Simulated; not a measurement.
## Molecular dynamics, with input and output: C₂H₁₀NSbSi (part 1 of 3)

The run: molecular dynamics of C₂H₁₀NSbSi. Method and program: RKS PBE-d4/def2-SVP.

The geometry comes from this level: PBE0-D4/def2-TZVP. Figures and captions count atoms from 1; the log counts them from 0 in places.

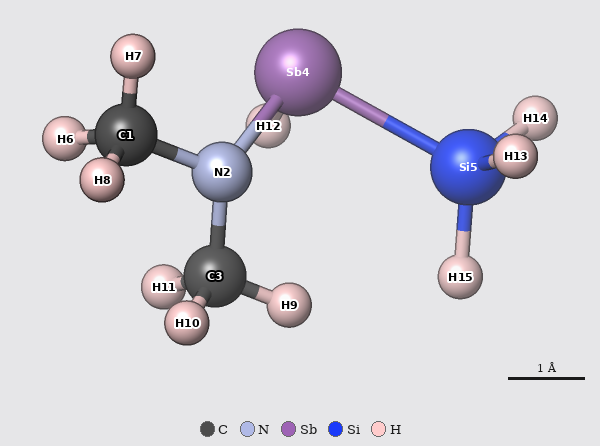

**Figure 1.** The structure as given in the input (ball-and-stick view, seen at a tilt; atoms are numbered from 1 in the order of the input). Sticks mark near contacts. Bond lengths as drawn: C–H 1.09 to 1.10 Å, C–N 1.44 to 1.45 Å, H–Sb 1.73 Å, H–Si 1.49 Å, N–Sb 2.04 Å and Sb–Si 2.58 Å.

### The input
```yaml
crystal:
  periodic: [false, false, false]
  atoms:
    - {symbol: C, position_ang: [0.137782, 1.150092, 1.950345]}
    - {symbol: N, position_ang: [0.225761, 0.477177, 0.672196]}
    - {symbol: C, position_ang: [0.762386, -0.855963, 0.806776]}
    - {symbol: Sb, position_ang: [-1.408341, 0.741185, -0.524226]}
    - {symbol: Si, position_ang: [-0.328483, -0.168049, -2.682372]}
    - {symbol: H, position_ang: [-0.491302, 0.621763, 2.686800]}
    - {symbol: H, position_ang: [-0.261373, 2.159755, 1.828621]}
    - {symbol: H, position_ang: [1.140534, 1.241597, 2.386084]}
    - {symbol: H, position_ang: [0.901864, -1.319535, -0.171229]}
    - {symbol: H, position_ang: [1.743763, -0.809935, 1.296044]}
    - {symbol: H, position_ang: [0.124177, -1.525415, 1.408599]}
    - {symbol: H, position_ang: [-2.166900, -0.783621, -0.235075]}
    - {symbol: H, position_ang: [0.672460, 0.812695, -3.178730]}
    - {symbol: H, position_ang: [-1.409131, -0.303472, -3.697275]}
    - {symbol: H, position_ang: [0.334801, -1.489074, -2.517057]}
basis:
  gaussian: {orbitals: def2-SVP}
hamiltonian: {xc: {name: PBE}, dispersion: d4}
md: {timestep: 2 fs, n_steps: 30, ensemble: nve, temperature: 1000, initial_velocities: maxwell_boltzmann, seed: 133}
```

Hardware: 4 threads of Arm Neoverse V2, 23 GiB of memory available, shared host.

Launch command:
```bash
dft run in.yaml --threads 4 --pin off --events-out ev --progress --plain --max-ram 11315MiB
```

### Output
```
Functional definition: PBE
  name "PBE"
  cite "Perdew, Burke & Ernzerhof, Phys. Rev. Lett. 77, 3865 (1996) doi:10.1103/PhysRevLett.77.3865"
  parent pbe
  parameter kappa = 0.804
  parameter beta = 0.06672455060314922
  exchange = pbe_x(kappa = kappa, mu = beta*pi^2/3)
  correlation = pbe_c(beta = beta)
1580 factors; their error is unknown
mean field evaluation 1: about -18115.4121 eV, gradient 6.6e1 eV
mean field evaluation 2: about -18031.6097 eV, gradient 1.7e2 eV
mean field evaluation 4: about -18126.6415 eV, gradient 1.1e1 eV
mean field evaluation 8: about -18126.9334 eV, gradient 2.3e-1 eV
mean field evaluation 16: about -18126.8547 eV, gradient 2.5e-3 eV
mean field -18126.85473865 eV, -666.1496248218 hartree, gradient 3.4e-5 eV, S^2 0.000000; 0 other end points of the search recorded, 0 dependent functions left out
the calculation of the forces begins
reference -18126.85477960 eV, -666.1496263269 hartree; 33, 33 occupied and 103, 103 virtual orbitals, 1580 factors
md step     0: t =     0.00 fs  T =  1000.0 K  F+E_penalty+E_count = -18127.25147730 eV  E_kin = 1.680380 eV  conserved = -18125.57109732 eV  (30 SCF iters)
these checks for a lower state are left out or cut short: starts, cluster_reference, orbital_swaps, neighbouring_geometries, increment
1580 factors; their error is unknown
mean field -18126.34137784 eV, -666.1307591602 hartree, gradient 7.9e-6 eV, S^2 0.000000; 0 other end points of the search recorded, 0 dependent functions left out
the calculation of the forces begins
reference -18126.34141875 eV, -666.1307606637 hartree; 33, 33 occupied and 103, 103 virtual orbitals, 1580 factors
md step     1: t =     2.00 fs  T =   767.2 K  F+E_penalty+E_count = -18126.73856845 eV  E_kin = 1.289238 eV  conserved = -18125.44933016 eV  (29 SCF iters, 7 dispersion substeps)
[... from here on the SCF iterations and repeated set-up lines of each step are left out, up to the last step ...]
md step     2: t =     4.00 fs  T =   554.0 K  F+E_penalty+E_count = -18126.42453897 eV  E_kin = 0.930871 eV  conserved = -18125.49366792 eV  (29 SCF iters, 7 dispersion substeps)
md step     3: t =     6.00 fs  T =   407.7 K  F+E_penalty+E_count = -18126.15521072 eV  E_kin = 0.685056 eV  conserved = -18125.47015432 eV  (30 SCF iters, 7 dispersion substeps)
md step     4: t =     8.00 fs  T =   401.1 K  F+E_penalty+E_count = -18126.13915325 eV  E_kin = 0.674068 eV  conserved = -18125.46508571 eV  (31 SCF iters, 7 dispersion substeps)
md step     5: t =    10.00 fs  T =   560.0 K  F+E_penalty+E_count = -18126.44961777 eV  E_kin = 0.940984 eV  conserved = -18125.50863409 eV  (31 SCF iters, 7 dispersion substeps)
md step     6: t =    12.00 fs  T =   588.4 K  F+E_penalty+E_count = -18126.47964821 eV  E_kin = 0.988790 eV  conserved = -18125.49085869 eV  (30 SCF iters, 7 dispersion substeps)
md step     7: t =    14.00 fs  T =   589.6 K  F+E_penalty+E_count = -18126.51645230 eV  E_kin = 0.990734 eV  conserved = -18125.52571812 eV  (30 SCF iters, 7 dispersion substeps)
md step     8: t =    16.00 fs  T =   551.0 K  F+E_penalty+E_count = -18126.42780011 eV  E_kin = 0.925960 eV  conserved = -18125.50184050 eV  (30 SCF iters, 7 dispersion substeps)
md step     9: t =    18.00 fs  T =   447.7 K  F+E_penalty+E_count = -18126.24015981 eV  E_kin = 0.752226 eV  conserved = -18125.48793346 eV  (31 SCF iters, 7 dispersion substeps)
md step    10: t =    20.00 fs  T =   455.0 K  F+E_penalty+E_count = -18126.24313341 eV  E_kin = 0.764626 eV  conserved = -18125.47850785 eV  (31 SCF iters, 7 dispersion substeps)
md step    11: t =    22.00 fs  T =   549.6 K  F+E_penalty+E_count = -18126.46514089 eV  E_kin = 0.923561 eV  conserved = -18125.54157953 eV  (30 SCF iters, 7 dispersion substeps)
md step    12: t =    24.00 fs  T =   493.3 K  F+E_penalty+E_count = -18126.29418637 eV  E_kin = 0.828939 eV  conserved = -18125.46524706 eV  (30 SCF iters, 7 dispersion substeps)
md step    13: t =    26.00 fs  T =   436.1 K  F+E_penalty+E_count = -18126.23919904 eV  E_kin = 0.732875 eV  conserved = -18125.50632383 eV  (30 SCF iters, 7 dispersion substeps)
md step    14: t =    28.00 fs  T =   326.3 K  F+E_penalty+E_count = -18126.01235058 eV  E_kin = 0.548265 eV  conserved = -18125.46408587 eV  (31 SCF iters, 7 dispersion substeps)
md step    15: t =    30.00 fs  T =   394.3 K  F+E_penalty+E_count = -18126.13753007 eV  E_kin = 0.662655 eV  conserved = -18125.47487457 eV  (31 SCF iters, 7 dispersion substeps)
md step    16: t =    32.00 fs  T =   561.8 K  F+E_penalty+E_count = -18126.46185648 eV  E_kin = 0.944064 eV  conserved = -18125.51779203 eV  (30 SCF iters, 7 dispersion substeps)
md step    17: t =    34.00 fs  T =   613.5 K  F+E_penalty+E_count = -18126.48084782 eV  E_kin = 1.030863 eV  conserved = -18125.44998519 eV  (30 SCF iters, 7 dispersion substeps)
md step    18: t =    36.00 fs  T =   715.4 K  F+E_penalty+E_count = -18126.75014877 eV  E_kin = 1.202227 eV  conserved = -18125.54792177 eV  (30 SCF iters, 7 dispersion substeps)
md step    19: t =    38.00 fs  T =   594.8 K  F+E_penalty+E_count = -18126.48853477 eV  E_kin = 0.999500 eV  conserved = -18125.48903494 eV  (32 SCF iters, 7 dispersion substeps)
md step    20: t =    40.00 fs  T =   467.3 K  F+E_penalty+E_count = -18126.27124177 eV  E_kin = 0.785309 eV  conserved = -18125.48593260 eV  (30 SCF iters, 7 dispersion substeps)
md step    21: t =    42.00 fs  T =   438.8 K  F+E_penalty+E_count = -18126.22790496 eV  E_kin = 0.737290 eV  conserved = -18125.49061483 eV  (30 SCF iters, 7 dispersion substeps)
md step    22: t =    44.00 fs  T =   468.9 K  F+E_penalty+E_count = -18126.28919939 eV  E_kin = 0.787933 eV  conserved = -18125.50126646 eV  (30 SCF iters, 7 dispersion substeps)
md step    23: t =    46.00 fs  T =   586.0 K  F+E_penalty+E_count = -18126.49811932 eV  E_kin = 0.984673 eV  conserved = -18125.51344648 eV  (29 SCF iters, 7 dispersion substeps)
md step    24: t =    48.00 fs  T =   576.8 K  F+E_penalty+E_count = -18126.47641136 eV  E_kin = 0.969252 eV  conserved = -18125.50715909 eV  (30 SCF iters, 7 dispersion substeps)
md step    25: t =    50.00 fs  T =   431.5 K  F+E_penalty+E_count = -18126.18521899 eV  E_kin = 0.725006 eV  conserved = -18125.46021288 eV  (30 SCF iters, 7 dispersion substeps)
md step    26: t =    52.00 fs  T =   462.0 K  F+E_penalty+E_count = -18126.26939528 eV  E_kin = 0.776294 eV  conserved = -18125.49310125 eV  (30 SCF iters, 7 dispersion substeps)
md step    27: t =    54.00 fs  T =   481.4 K  F+E_penalty+E_count = -18126.32119812 eV  E_kin = 0.808902 eV  conserved = -18125.51229617 eV  (29 SCF iters, 7 dispersion substeps)
md step    28: t =    56.00 fs  T =   440.8 K  F+E_penalty+E_count = -18126.15632291 eV  E_kin = 0.740694 eV  conserved = -18125.41562875 eV  (30 SCF iters, 7 dispersion substeps)
md step    29: t =    58.00 fs  T =   631.4 K  F+E_penalty+E_count = -18126.62005835 eV  E_kin = 1.060986 eV  conserved = -18125.55907217 eV  (30 SCF iters, 7 dispersion substeps)
these checks for a lower state are left out or cut short: starts, cluster_reference, orbital_swaps, neighbouring_geometries, increment
1580 factors; their error is unknown
mean field -18126.08942106 eV, -666.1214999192 hartree, gradient 9.4e-6 eV, S^2 0.000000; 0 other end points of the search recorded, 0 dependent functions left out
the calculation of the forces begins
reference -18126.08946233 eV, -666.1215014358 hartree; 33, 33 occupied and 103, 103 virtual orbitals, 1580 factors
1580 factors; their error is unknown
mean field evaluation 256: about -18115.6485 eV, gradient 6.3e1 eV
mean field -18126.08942106 eV, -666.1214999192 hartree, gradient 2.4e-5 eV, S^2 0.000000; 1 other end points of the search recorded, 0 dependent functions left out
the calculation of the forces begins
reference -18126.08946233 eV, -666.1215014358 hartree; 33, 33 occupied and 103, 103 virtual orbitals, 1580 factors
md step    30: t =    60.00 fs  T =   585.8 K  F+E_penalty+E_count = -18126.47101482 eV  E_kin = 0.984290 eV  conserved = -18125.48672516 eV  (30 SCF iters, 7 dispersion substeps)
```

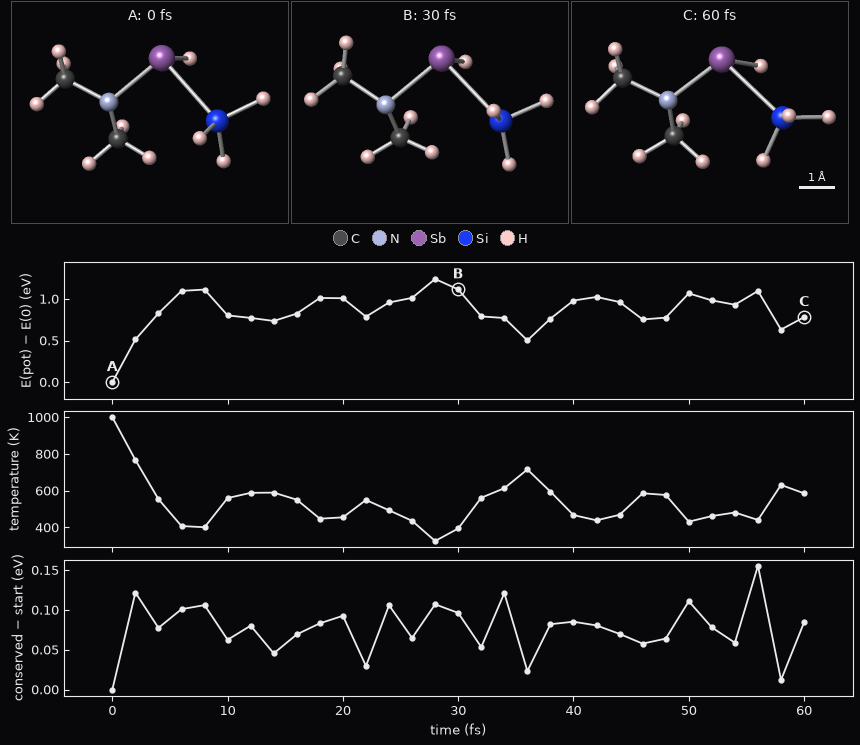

**Figure 2.** Frames of the molecular dynamics (ball-and-stick, seen at a tilt) above the curves, on which the letters mark them. The trajectory kept here has 31 frames over 60 fs. The temperature starts at 1000 K, ranges from 326 to 1000 K and averages 528 K over the second half. The potential energy ends 0.780 eV above its first value. The conserved quantity stays within 0.16 eV. After an unweighted best fit of the last frame on the first, the root-mean-square displacement is 0.46 Å, and H13 has moved furthest (1.06 Å).

```
Total energy: -18126.47105608 eV, -666.1355247477 hartree
Atom 0 at     0.160664     1.244504     1.995145 Å, force     2.240965    -1.873005     1.565961 eV/Å
Atom 1 at     0.163127     0.455714     0.754073 Å, force     1.345420    -0.978885     1.624206 eV/Å
Atom 2 at     0.656468    -0.910605     1.047438 Å, force     0.255897    -0.558708     0.024063 eV/Å
Atom 3 at    -1.369859     0.724473    -0.524751 Å, force    -1.713831     0.390020    -1.059942 eV/Å
Atom 4 at    -0.423440    -0.099083    -2.859627 Å, force     0.544356     1.458688     0.192366 eV/Å
Atom 5 at    -0.347048     0.690872     2.871130 Å, force     0.161548     0.475273    -0.751187 eV/Å
Atom 6 at    -0.268217     2.228430     1.941587 Å, force    -0.434066     1.029829    -0.411546 eV/Å
Atom 7 at     1.306798     1.343264     2.415891 Å, force    -2.160870     0.019265    -1.019136 eV/Å
Atom 8 at     1.018899    -1.409166     0.066747 Å, force    -0.508185     0.421927     1.239354 eV/Å
Atom 9 at     1.566940    -0.830510     1.770532 Å, force    -1.039065    -0.162605    -0.969144 eV/Å
Atom 10 at    -0.138569    -1.617023     1.591867 Å, force     1.165191     1.069329    -0.890959 eV/Å
Atom 11 at    -2.099216    -0.899322    -0.607209 Å, force     0.159702     0.209094     0.339472 eV/Å
Atom 12 at    -0.111844     1.013193    -3.919829 Å, force     0.064933    -0.633393     0.735765 eV/Å
Atom 13 at    -1.188065    -1.116785    -3.534054 Å, force    -1.007124    -0.736214    -0.504480 eV/Å
Atom 14 at     0.706308    -0.876665    -2.326959 Å, force     0.925130    -0.130615    -0.114793 eV/Å
Dipole moment:    -0.006102     0.028032     0.181213 e Å
```

### Trajectory as extended XYZ (Å, eV, eV/Å), 31 frames, from step=0 to step=30
```
15
Properties=species:S:1:pos:R:3:forces:R:3 step=0 time_fs=0.0 energy=-18127.25148 temperature=1000.0
C     0.1378    1.1501    1.9503   -0.0062  -0.1111  -0.3298
N     0.2258    0.4772    0.6722    0.5480  -0.0397   0.2228
C     0.7624   -0.8560    0.8068   -0.1131   0.3305  -0.0846
Sb   -1.4083    0.7412   -0.5242   -0.6639   0.6093  -0.3901
Si   -0.3285   -0.1680   -2.6824   -0.0331   0.0009   0.1271
H    -0.4913    0.6218    2.6868   -0.3060  -0.2392   0.4407
H    -0.2614    2.1598    1.8286   -0.1998   0.5330  -0.0249
H     1.1405    1.2416    2.3861    0.4993   0.0669   0.2563
H     0.9019   -1.3195   -0.1712    0.1004  -0.2766  -0.4919
H     1.7438   -0.8099    1.2960    0.5028  -0.0180   0.2460
H     0.1242   -1.5254    1.4086   -0.2962  -0.3990   0.3182
H    -2.1669   -0.7836   -0.2351   -0.1747  -0.3449   0.0356
H     0.6725    0.8127   -3.1787    0.2184   0.2135  -0.1136
H    -1.4091   -0.3035   -3.6973   -0.2299  -0.0314  -0.2305
H     0.3348   -1.4891   -2.5171    0.1539  -0.2942   0.0187
15
Properties=species:S:1:pos:R:3:forces:R:3 step=1 time_fs=2.0 energy=-18126.73857 temperature=767.2
C     0.1499    1.1530    1.9573   -5.4946   0.3477  -1.7200
N     0.2405    0.4799    0.6861    0.3899   0.0706  -0.4624
C     0.7661   -0.8670    0.8004   -1.3063   0.5284   0.8069
Sb   -1.4077    0.7409   -0.5229   -0.4346   0.2440  -0.2328
Si   -0.3287   -0.1689   -2.6872   -1.5189  -1.1249  -0.1946
H    -0.5514    0.5962    2.6862    0.7827   0.4733  -0.1838
H    -0.3524    2.1749    1.7514    0.7141  -0.9546   0.5784
H     1.0791    1.2876    2.3254    3.8654   0.6011   1.9485
H     0.8002   -1.2895   -0.2154    0.6187  -0.4277   0.0423
H     1.7155   -0.7877    1.3781    0.1793  -0.5202  -0.3978
H     0.0137   -1.4615    1.4171    0.6655  -0.2782  -0.2363
H    -2.1826   -0.8105   -0.2658   -0.0226  -0.0717   0.0468
H     0.6456    0.7433   -3.1690    1.0082   1.3668  -0.6588
H    -1.5216   -0.2921   -3.7092    0.8106  -0.0009   0.5630
H     0.4758   -1.4384   -2.6158   -0.2575  -0.2537   0.1006
15
Properties=species:S:1:pos:R:3:forces:R:3 step=2 time_fs=4.0 energy=-18126.42454 temperature=554.0
C     0.1443    1.1571    1.9586   -2.2903   1.0094  -0.4729
N     0.2563    0.4827    0.6987    0.2594   0.1314  -0.9565
C     0.7656   -0.8764    0.7966   -2.0541   0.5586   1.0375
Sb   -1.4071    0.7407   -0.5217   -0.2818  -0.0972  -0.1529
Si   -0.3311   -0.1713   -2.6922   -1.3562  -1.3943  -0.5243
H    -0.5815    0.5888    2.6786    1.1852   0.6207  -0.1936
H    -0.4161    2.1534    1.6964    1.0418  -1.0325   0.9035
H     1.1656    1.3567    2.3393   -0.1192   0.0349   0.5727
H     0.7222   -1.2758   -0.2580    0.9872  -0.3274   0.8804
H     1.6941   -0.7853    1.4449   -0.1764  -0.8186  -0.9593
H    -0.0712   -1.4083    1.4165    1.3365  -0.3566  -0.5375
H    -2.1991   -0.8401   -0.2947    0.1343   0.2113   0.0615
H     0.6574    0.7263   -3.1845    0.8051   1.5048  -0.6730
H    -1.6031   -0.2807   -3.6995    1.3091  -0.0255   0.8085
H     0.6069   -1.3974   -2.7108   -0.7808  -0.0191   0.2058
15
Properties=species:S:1:pos:R:3:forces:R:3 step=3 time_fs=6.0 energy=-18126.15521 temperature=407.7
C     0.1314    1.1644    1.9585    0.8061   0.8899   0.1418
N     0.2729    0.4860    0.7087    0.1044   0.1967  -1.2797
C     0.7585   -0.8839    0.7962   -2.2431   0.7225   0.9610
Sb   -1.4067    0.7405   -0.5205   -0.1205  -0.3206  -0.1303
Si   -0.3353   -0.1757   -2.6980    0.0592  -0.5996  -0.9948
H    -0.5663    0.6051    2.6636    0.8360   0.2268   0.3099
H    -0.4399    2.0924    1.6759    0.6041   0.1088   0.7709
H     1.2476    1.4271    2.3751   -2.4367  -0.5041  -0.3045
H     0.6821   -1.2747   -0.2668    1.1513  -0.3163   1.0268
H     1.6660   -0.8143    1.4749   -0.0763  -0.8346  -1.0513
H    -0.1050   -1.3687    1.3953    1.2321  -0.6834  -0.3588
H    -2.2105   -0.8617   -0.3213    0.2318   0.3863   0.0862
H     0.7000    0.7669   -3.2257   -0.2937   0.6807  -0.1651
H    -1.6344   -0.2703   -3.6589    1.3172  -0.0837   0.6607
H     0.7081   -1.3572   -2.7978   -1.1719   0.1305   0.3272
```

Timing: the run behind this (15 atoms in its input) took 50 s of wall time on 4 threads of Arm Neoverse V2. The machine was shared, and the program was a development build.
